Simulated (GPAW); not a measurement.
Two runs for the O K edge of atom 3 in LiMnO2 (C2/m). Run A: GPAW, LDA + U (Mn 3.9 eV), full core hole (charged cell), 16-atom cell with 5.0 Å between holes, 3×3×3 k points, dipole transitions, Gaussian full width 0.9 eV up to 4 eV, rising linearly to 3.5 eV at 25 eV. Run B differs in one choice.

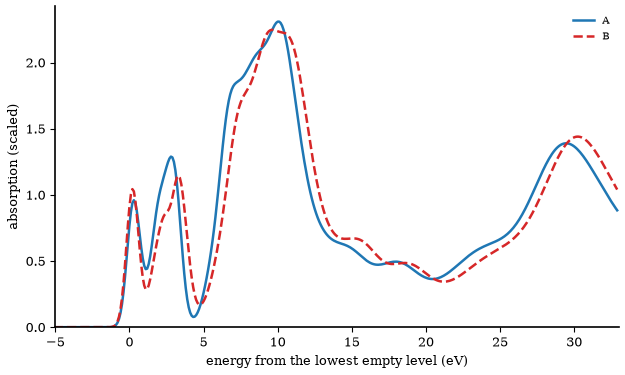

Energy from the lowest empty level; intensity scaled to a mean of 1 over the first 20 eV.

Question: What was changed?
a) the broadening
b) the plane-wave cutoff
c) the volume of the cell
d) the size of the supercell

(d): run B changes the supercell atoms from 16 to 8, and the k mesh follows the cell. Against the first run the r.m.s. difference is 19 %. The highest intensity below 16 eV goes from 10.1 eV (2.31) to 9.6 eV (2.25). Other settings could leave a like mark; this is the one that was changed.

What the underlying runs cost (GPAW, LDA+U, spin-polarised, LiMnO2, cutoff 500 eV), all on 2 MPI ranks of Arm Neoverse V2, shared host:

| run | atoms | k-mesh | spectrum's k-mesh | empty bands | core hole | wall time |
| --- | --- | --- | --- | --- | --- | --- |
| SCF | 8 | 3×5×5 | – | – | – | 54 s |
| core-level spectrum | 16 | 3×2×2 | 3×3×3 | 110 | FCH | 4.7 min |
| core-level spectrum (altered settings) | 8 | 4×4×2 | 6×6×3 | 57 | FCH | 2.7 min |

[Hosts, paths, dates, database ids (printed as entryN), source tags and the programs' standing remarks are cut or masked in the printed files.]

[Lists of maxima count a maximum above −3 eV only where it reaches 4 % of the highest in the window and stands out from its surroundings by 2 % of it (1.5 % where it reaches 55 %); shoulders and weaker maxima are passed over, and of the rest the first, up to two pre-edge ones and the few strongest are named.]
